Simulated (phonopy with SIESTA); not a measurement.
# Atomic motion in the optical modes of Ge

Germanium (Ge) in the cubic space group Fd3̄m. The arrows show how the atoms move in one of the vibrations at the zone centre; half a period later all arrows turn round. Modes computed with PBE in SIESTA and phonopy from the forces in 2 × 2 × 2 supercells with displaced atoms.

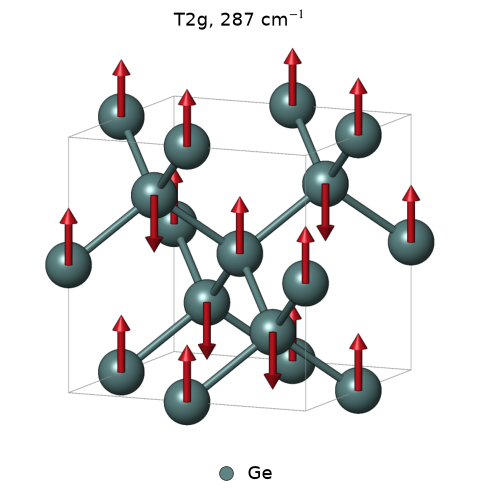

The T2g mode at 287 cm⁻¹ is threefold, so the motion can also point elsewhere.

The run (SIESTA, forces on displaced supercells, PBE, Ge, 2 atoms in the unit cell, k-mesh 7×7×7, basis DZ, supercell 2×2×2) took 27 s on 4 threads of Arm Neoverse V2, shared host.
